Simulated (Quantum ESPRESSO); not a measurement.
# Neighbours in In, shell by shell

In in the tetragonal space group I4/mmm; a = 3.196 Å and c = 4.918 Å. This is the relaxed structure, by PBEsol in Quantum ESPRESSO.

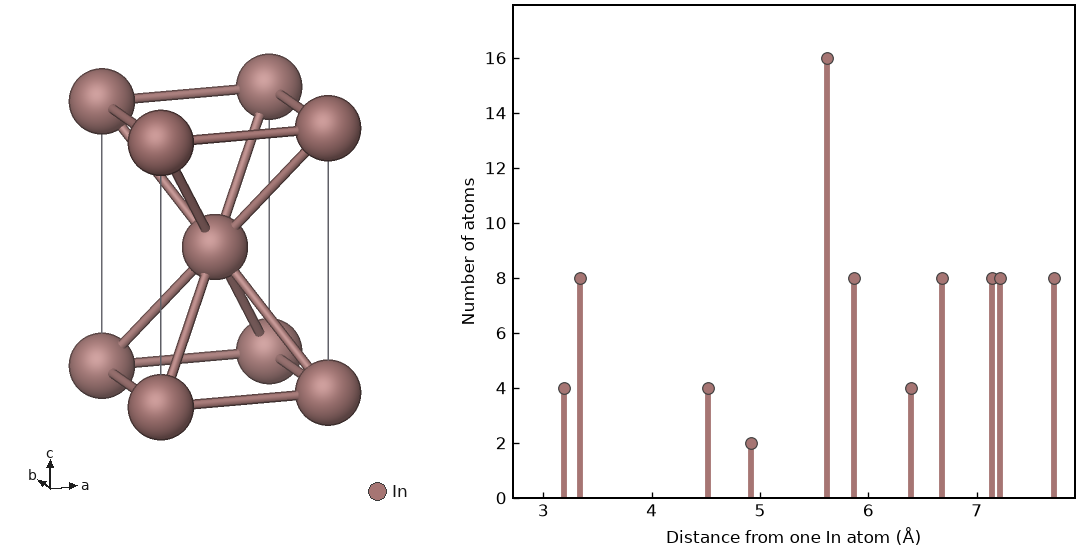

Counting outward from one In, the atoms come in shells: 4 In at 3.20 Å, 8 In at 3.34 Å, 4 In at 4.52 Å and 2 In at 4.92 Å. These are the distances at which a pair distribution function of the crystal peaks.

| distance (Å) | element | atoms |
| --- | --- | --- |
| 3.196 | In | 4 |
| 3.340 | In | 8 |
| 4.519 | In | 4 |
| 4.918 | In | 2 |
| 5.619 | In | 16 |
| 5.865 | In | 8 |
| 6.391 | In | 4 |
| 6.679 | In | 8 |
| 7.146 | In | 8 |
| 7.211 | In | 8 |
| 7.716 | In | 8 |

The run (Quantum ESPRESSO's pw.x, cell relaxation, PBEsol, In, 1 atom, k-mesh 14×14×14, cutoff 612.3 eV) took 69 s on 4 MPI ranks of Intel Xeon Platinum 8488C (Sapphire Rapids), shared host.

[This study's Quantum ESPRESSO runs used version 7.5.]
